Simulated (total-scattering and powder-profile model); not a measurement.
# BiSBr: how vibrations blur the distances

BiSBr (space group Pnma, No. 62), with a = 8.020 Å, b = 4.010 Å and c = 9.700 Å. G(r) was computed for X-rays from the same positions with three strengths of thermal motion, and cut at Q = 22 Å⁻¹, which leaves small ripples.

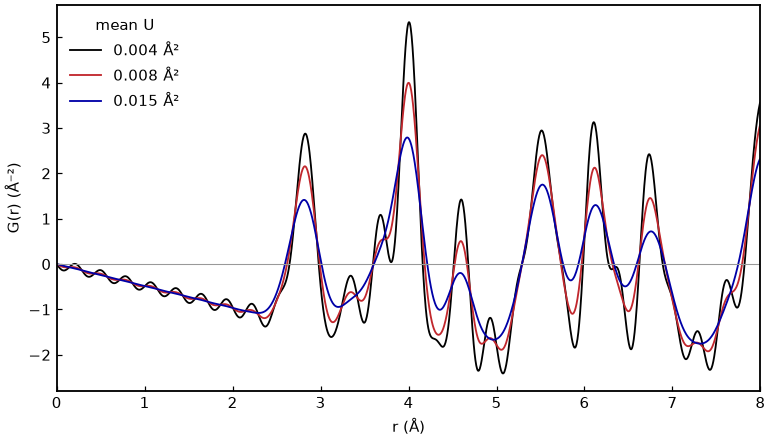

The highest peak shown, at 4.01 Å, sinks from 5.3 to 2.8 Å⁻² as the mean square displacement of the atoms (along one direction) goes from 0.004 to 0.015 Å². A pair's distance spreads by the displacements of both atoms, so its peak has the variance Uᵢ + Uⱼ; the number of pairs, and with it the area, stays. The model lets near neighbours move partly together, which keeps the first peaks sharper than the far ones.
